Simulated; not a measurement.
# Cost against accuracy in the optics of HgS (Cinnabar)

Settings are changed, step by step, from a base run on HgS (Cinnabar).

Program: an electronic-structure code. Level of theory: DFT, PBE, plane-wave PAW, default files, scalar-relativistic, independent-particle optical response without local fields. Results are calculated unless marked as measured.

In doubt: masses and optical values from hybrid runs of this build are listed as unsure, which bears on optical spectra.

**1. Set-up**

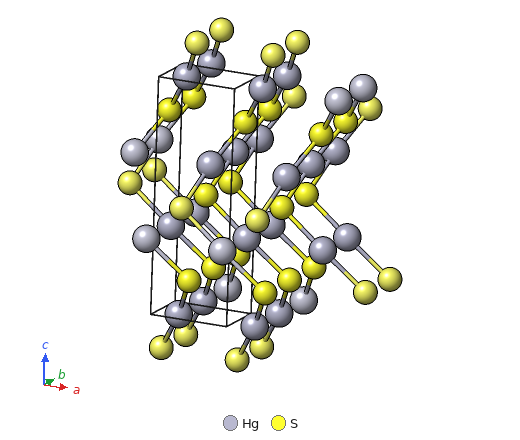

The cell as given, slightly off an axis (mercury light grey, sulfur yellow). 2×2×1 cells are drawn. Some periodic images of atoms are drawn too.

**2. Spectrum**

The spectrum is a sum over vertical transitions between filled and empty bands at the fixed density, so many empty bands are needed.

The input, input.yaml:

```yaml
crystal:
  lattice:
    - [4.145, 0.0, 0.0]
    - [-2.0725, 3.5896752987, 0.0]
    - [0.0, 0.0, 9.496]
  atoms:
    - { symbol: Hg, position: [0.2802, 0.2802, 0.0] }
    - { symbol: Hg, position: [0.0, 0.7198, 0.3333333333] }
    - { symbol: Hg, position: [0.7198, 0.0, 0.6666666667] }
    - { symbol: S, position: [0.5111, 0.5111, 0.5] }
    - { symbol: S, position: [0.0, 0.4889, 0.8333333333] }
    - { symbol: S, position: [0.4889, 0.0, 0.1666666667] }
kpoints:
  mp_grid: { grid: [6, 6, 3] }
scf:
  occupations: { method: fixed }
hamiltonian:
  xc: pbe
  pseudopotentials: { kind: paw }
output:
  optics:
    e_range: [0, 20]
    de: 0.05
    sigma: 0.1
    nscf_kmesh: { grid: [6, 6, 3] }
    bands: { spectra_wanted_up_to: 20 }
```

The run is started by

```
dft run input.yaml --threads 4 --pin off --max-ram 8192MiB --backend cpu --events-out ev --progress --plain --runs-dir out
```

Numbers of over 12 decimals in the logs are rounded to 6 here.

Log:

```text
[...]
Crystal: 6 atoms, lattice volume = 141.293 Å³
Basis set: ecut = 420 eV, 2683 PW (Γ)
Bands: 47, of which v1, the nominal top of the filled ones, is band 39 counted from 1 (38 counted from 0)
[...]
Space group: P3221 (ITA 154), of the structure as read, at distance tolerance 5.2e-5 Å
k-points: 17 of 108 (time reversal used)
[...]
preconditioner: auto → Resta (q_TF=auto, 2.471 Å⁻¹)  ε∞=5.9  [insulator: Δε(μ)=1.414 eV  Ē_g=10.321 eV  n_scr=36 (ndim 8)  ℏωp=23.0 eV  f_vac=0.026  ε∞_Penn≈5.9]
[...]
SCF 1 converged in 9 iterations: F = -44147.272436 eV  dr2 = 8.48e-13
[...]
SCF converged after 9 iterations
Free energy (F): -44147.272436 eV
[...]
Fermi energy:    8.928011 eV
[...]
(head of the table of spectra)
# eps_inf(xx yy zz) = 8.674993 8.674993 10.266081
# eps_inf_bands = all
# eps_inf_summed_bands(xx yy zz) = 8.570649 8.570649 10.162029
# eps_inf_completed(xx yy zz) = 8.674993 8.674993 10.266081
# k_sum = mesh_cells
# eps2_relative_error = 0.0007
# eps_inf_relative_error = 0.0038
# f_sum_n_eff(xx yy zz) = 47.449675 47.449675 47.523403 of n_electrons = 78.000000
# f_sum_n_eff_momentum_only(xx yy zz) = 39.399360 39.399360 39.514554
# n_bands = 105
# n_bands_set_by = photon_energy
# valid_up_to_ev = 29.345040
# evaluated_top_ev = 145.550000
# all_electron_strengths = true
# band_completion = completed
# lanczos_steps = 7
# wanted_up_to_ev = 20.000000
# change_inside_cells = 0.0008 (estimated)
```

It took 1.8 min on 4 threads of Intel Xeon Platinum 8488C (Sapphire Rapids), shared host; peak memory 1.5 GiB; 7 min of CPU time.

This step gave:

```
electronic dielectric constant ε∞, mean over x, y and z (by symmetry where fewer were run)                                                          : 9.205
absorption onset, first axis (α over 10⁴ cm⁻¹, or the direct gap if that lies higher)                                                               : 1.803 eV
main peak of Im epsilon, first axis                                                                                                                 : 3.968 eV
photocurrent from vertical transitions in a film 500 nm thick on a perfect mirror (two passes), AM1.5G, no front reflection, all carriers collected : 20.91 mA/cm²
least direct gap on the mesh                                                                                                                        : 1.448 eV
bands summed                                                                                                                                        : 105
spectra valid up to                                                                                                                                 : 29.35 eV
program's estimate of the k-sum error in Im epsilon                                                                                                 : 0.07 %
electrons in the f-sum                                                                                                                              : 47.45
```

The Im ε has structure finer than the step of the table below, so its rows give means over 1 eV, whole bins alone (the curve runs from 0 to 20 eV). Peaks (eV: height): E ∥ x or y 4.0: 17.3, 5.8: 9.16; E ∥ z 3.5: 18.6, 4.8: 15.3.

Table of Im ε by photon energy; means over each step:

```csv
photon energy (eV),E ∥ x or y,E ∥ z
1,0.00492,0.00294
2,0.466,0.795
3,7.84,13.6
4,13.7,14.8
5,8.08,10.7
6,7.65,5.83
7,4.29,3.83
8,3.31,3.49
9,3.05,3.20
10,2.57,2.44
11,2.06,1.93
12,1.80,1.69
13,1.57,1.33
14,1.07,0.790
15,1.11,0.863
16,0.961,1.02
17,0.884,0.923
18,0.769,0.802
19,0.802,0.800
```

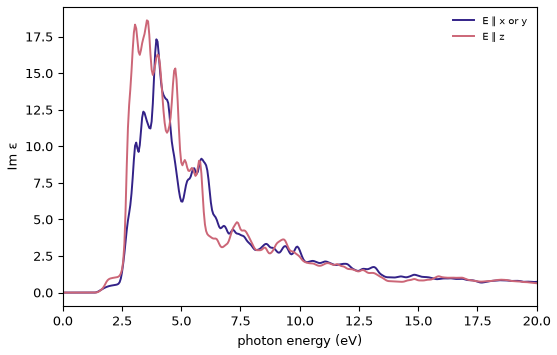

Im ε against photon energy.

**3. Base functional on a coarse mesh, 5×5×2**

To tell the functional's effect from that of the sum over k, the base functional is repeated as a sum at the points of a coarse mesh.

input.yaml, the sections that differ from step 2:

```yaml
kpoints:
  mp_grid: { grid: [4, 4, 2] }
scf:
  occupations: { method: fixed }
  n_extra_bands: 20
output:
  optics:
    e_range: [0, 12]
    de: 0.05
    sigma: 0.2
    nscf_kmesh: { grid: [5, 5, 2] }
    kdotp_interpolation: "off"
    bands: scf
# crystal, hamiltonian: as in step 2
```

Log:

```text
[...]
Crystal: 6 atoms, lattice volume = 141.293 Å³
Basis set: ecut = 420 eV, 2683 PW (Γ)
Bands: 59, of which v1, the nominal top of the filled ones, is band 39 counted from 1 (38 counted from 0)
[...]
k-points: 8 of 32 (time reversal used)
[...]
SCF 1 converged in 9 iterations: F = -44147.249260 eV  dr2 = 5.08e-13
[...]
SCF converged after 9 iterations
Free energy (F): -44147.249260 eV
[...]
Fermi energy:    8.901489 eV
[...]
(head of the table of spectra)
# eps_inf(xx yy zz) = 8.319370 8.319370 10.144302
# eps_inf_bands = summed_by_request
# eps_inf_summed_bands(xx yy zz) = 8.319370 8.319370 10.144302
# k_sum = mesh_points (output.optics.kdotp_interpolation: off)
# eps_inf_relative_error = 0.0132
# f_sum_n_eff(xx yy zz) = 28.440021 28.440021 29.438732 of n_electrons = 78.000000
# f_sum_n_eff_momentum_only(xx yy zz) = 26.010125 26.010125 26.721115
# n_bands = 59
# valid_up_to_ev = 11.487115
# loss_band_truncation_warned_of = loss_summed_bands_xx loss_summed_bands_yy
# evaluated_top_ev = 128.950000
# all_electron_strengths = true
```

Run time: 2.6 s. Hardware: 4 threads; peak memory 0.61 GiB; 8.5 s of CPU time.

This step gave:

```
electronic dielectric constant ε∞, mean over x, y and z (by symmetry where fewer were run) : 8.928
least direct gap on the mesh                                                               : 1.445 eV
bands summed                                                                               : 59
spectra valid up to                                                                        : 11.49 eV
electrons in the f-sum                                                                     : 28.44
```

The sum runs over mesh points 0.35 Å⁻¹ apart with no interpolation, so peaks are partly noise of the mesh, and static values can be far off.

The runs together, line E ∥ x or y. Table of Im ε, E ∥ x or y by photon energy; read off at these points:

```csv
photon energy (eV),base run,"base functional on a coarse mesh, 5×5×2"
1.0,0,6.6e-4
2.0,0.464,0.0566
3.0,9.07,7.42
4.0,17.2,17.3
5.0,6.24,5.15
5.8,9.03,6.25
6.0,8.85,9.40
7.0,4.04,5.39
8.0,3.14,4.08
9.0,2.88,3.09
10.0,2.89,3.07
11.0,2.10,2.15
12.0,1.95,-
13.0,1.69,-
14.0,1.03,-
15.0,1.15,-
16.0,0.959,-
17.0,0.893,-
18.0,0.776,-
19.0,0.796,-
20.0,0.736,-
```

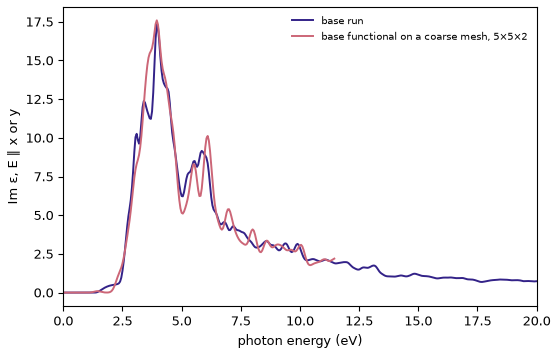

Im ε, E ∥ x or y, plotted against photon energy.

ε∞ goes from 9.21 to 8.93 and the least direct gap stays at 1.45 eV, in 2.4 % of the base run's time. The lines are 0.2 eV wide here and 0.1 eV there, which moves peaks by itself. This run lacks the estimate for the higher bands; the summed bands alone gave 9.10 in the other.

**4. Hybrid HSE06**

With a share of exact exchange the empty bands move up; the electron-hole attraction is still left out at this level.

This step: DFT, HSE06, plane-wave PAW, default files, scalar-relativistic, independent-particle optical response without local fields.

input.yaml, as its differences from that of step 3:

```diff
@@ -18,3 +18,3 @@
 hamiltonian:
-  xc: pbe
+  xc: hse06
   pseudopotentials: { kind: paw }
@@ -26,3 +26,2 @@
     nscf_kmesh: { grid: [5, 5, 2] }
-    kdotp_interpolation: "off"
     bands: scf
```

Log:

```text
[...]
Crystal: 6 atoms, lattice volume = 141.293 Å³
Basis set: ecut = 420 eV, 2683 PW (Γ)
Bands: 59, of which v1, the nominal top of the filled ones, is band 39 counted from 1 (38 counted from 0)
[...]
k-points: 8 of 32 (time reversal used)
[...]
SCF 4 converged in 4 iterations: F = -44158.922955 eV  dr2 = 3.83e-12
[...]
Free energy (F): -44158.922955 eV
[...]
Fermi energy:    8.255246 eV
[...]
(head of the table of spectra)
# eps_inf(xx yy zz) = 6.255537 6.255537 7.262044
# eps_inf_bands = summed_by_request
# eps_inf_summed_bands(xx yy zz) = 6.255537 6.255537 7.262044
# k_sum = mesh_points (a hybrid's exchange is known at the k-points alone)
# f_sum_n_eff(xx yy zz) = 31.517834 31.517834 32.616684 of n_electrons = 78.000000
# f_sum_n_eff_momentum_only(xx yy zz) = 22.740746 22.740746 23.338447
# n_bands = 59
# valid_up_to_ev = 8.465235
# loss_band_truncation_warned_of = loss_summed_bands_xx loss_summed_bands_yy loss_summed_bands_zz
# evaluated_top_ev = 135.000000
# all_electron_strengths = true
```

Run time: 5.2 min. Hardware: 4 threads; peak memory 1.8 GiB; 20 min of CPU time.

Read-outs, printed or worked out from the files:

```
electronic dielectric constant ε∞, mean over x, y and z (by symmetry where fewer were run) : 6.591
least direct gap on the mesh                                                               : 2.310 eV
spectra valid up to                                                                        : 8.465 eV
electrons in the f-sum                                                                     : 31.52
```

The sum runs over mesh points 0.35 Å⁻¹ apart with no interpolation, so peaks are partly noise of the mesh and static values carry its error.

The runs together, line E ∥ x or y. The Im ε, E ∥ x or y by photon energy; read off at these points:

```csv
photon energy (eV),yardstick,hybrid HSE06
1.0,6.6e-4,0
2.0,0.0566,0.00597
3.0,7.42,0.0398
4.0,17.3,4.82
5.0,5.15,14.4
5.5,8.30,10.9
6.0,9.40,5.05
7.0,5.39,6.63
7.3,3.82,7.84
8.0,4.08,4.46
9.0,3.09,-
10.0,3.07,-
11.0,2.15,-
```

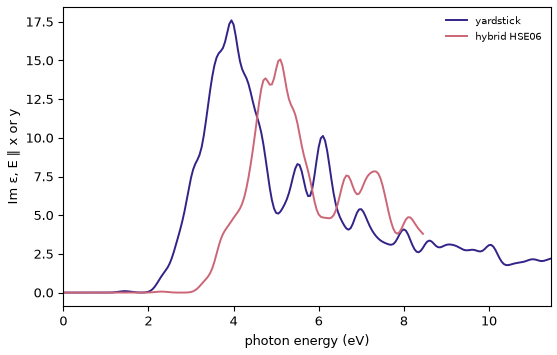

Im ε, E ∥ x or y, plotted against photon energy.

Against “base functional on a coarse mesh, 5×5×2”: ε∞ goes from 8.93 to 6.59 and the least direct gap goes from 1.45 to 2.31 eV, at 121 times that run's time.

**5. Functional LDA**

Another local or semilocal functional on the same cell shows how much of the result is the choice of functional.

This step: DFT, LDA, plane-wave PAW, default files, scalar-relativistic, independent-particle optical response without local fields.

input.yaml, as its differences from that of step 4:

```diff
@@ -13,8 +13,7 @@
 kpoints:
-  mp_grid: { grid: [4, 4, 2] }
+  mp_grid: { grid: [6, 6, 3] }
 scf:
   occupations: { method: fixed }
-  n_extra_bands: 20
 hamiltonian:
-  xc: hse06
+  xc: lda
   pseudopotentials: { kind: paw }
@@ -22,6 +21,6 @@
   optics:
-    e_range: [0, 12]
+    e_range: [0, 20]
     de: 0.05
-    sigma: 0.2
-    nscf_kmesh: { grid: [5, 5, 2] }
-    bands: scf
+    sigma: 0.1
+    nscf_kmesh: { grid: [6, 6, 3] }
+    bands: { spectra_wanted_up_to: 20 }
```

Log:

```text
[...]
Crystal: 6 atoms, lattice volume = 141.293 Å³
Basis set: ecut = 420 eV, 2683 PW (Γ)
Bands: 47, of which v1, the nominal top of the filled ones, is band 39 counted from 1 (38 counted from 0)
[...]
k-points: 17 of 108 (time reversal used)
[...]
SCF 1 converged in 10 iterations: F = -43176.815041 eV  dr2 = 4.70e-13
[...]
SCF converged after 10 iterations
Free energy (F): -43176.815041 eV
[...]
Fermi energy:    8.649543 eV
[...]
(head of the table of spectra)
# eps_inf(xx yy zz) = 9.350290 9.350290 11.119449
# eps_inf_bands = all
# eps_inf_summed_bands(xx yy zz) = 9.245417 9.245417 11.014873
# eps_inf_completed(xx yy zz) = 9.350290 9.350290 11.119449
# k_sum = mesh_cells
# eps2_relative_error = 0.0007
# eps_inf_relative_error = 0.0038
# f_sum_n_eff(xx yy zz) = 47.444117 47.444117 47.532713 of n_electrons = 78.000000
# f_sum_n_eff_momentum_only(xx yy zz) = 39.563433 39.563433 39.678766
# n_bands = 105
# n_bands_set_by = photon_energy
# valid_up_to_ev = 29.185172
# evaluated_top_ev = 145.550000
# all_electron_strengths = true
# band_completion = completed
# lanczos_steps = 7
# wanted_up_to_ev = 20.000000
# change_inside_cells = 0.0008 (estimated)
```

It took 1.8 min on 4 threads; peak memory 1.5 GiB.

Read-outs, printed or worked out from the files:

```
electronic dielectric constant ε∞, mean over x, y and z (by symmetry where fewer were run)                                                          : 9.940
absorption onset, first axis (α over 10⁴ cm⁻¹, or the direct gap if that lies higher)                                                               : 1.631 eV
main peak of Im epsilon, first axis                                                                                                                 : 3.841 eV
photocurrent from vertical transitions in a film 500 nm thick on a perfect mirror (two passes), AM1.5G, no front reflection, all carriers collected : 25.57 mA/cm²
least direct gap on the mesh                                                                                                                        : 1.320 eV
bands summed                                                                                                                                        : 105
spectra valid up to                                                                                                                                 : 29.19 eV
electrons in the f-sum                                                                                                                              : 47.44
```

The Im ε, E ∥ x or y has structure finer than the step of the table below, so its rows give means over 2 eV, whole bins alone (the curve runs from 0 to 20 eV). Peaks (eV: height): base run 4.0: 17.3, 5.8: 9.16; functional LDA 3.9: 18.3, 5.6: 9.26.

The runs together, line E ∥ x or y. The Im ε, E ∥ x or y by photon energy; means over each step:

```csv
photon energy (eV),base run,functional LDA
2,1.45,2.47
4,11.8,12.2
6,6.78,6.79
8,3.47,3.40
10,2.54,2.51
12,1.81,1.76
14,1.21,1.17
16,0.983,0.974
18,0.798,0.802
```

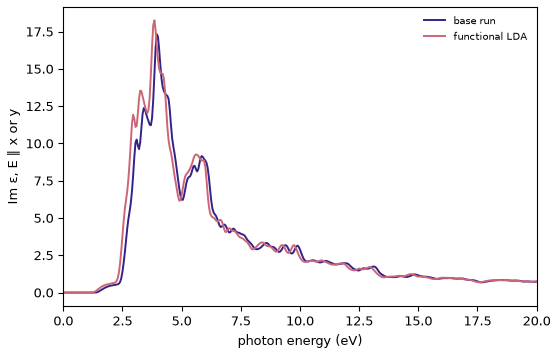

Im ε, E ∥ x or y, plotted against photon energy.

ε∞ goes from 9.21 to 9.94, the least direct gap goes from 1.45 to 1.32 eV, the onset goes from 1.80 to 1.63 eV and the main peak goes from 3.97 to 3.84 eV, at about the same cost.

[end of part 1 of 2]

[Logs are printed without paths, hosts, clocks, repeated set-up lines and the standing remarks that a program may print on its own settings, such as how far it seeks lower states.]

[Hosts, paths, dates, database ids (printed as entryN), source tags and the programs' standing remarks are cut or masked in the printed files.]
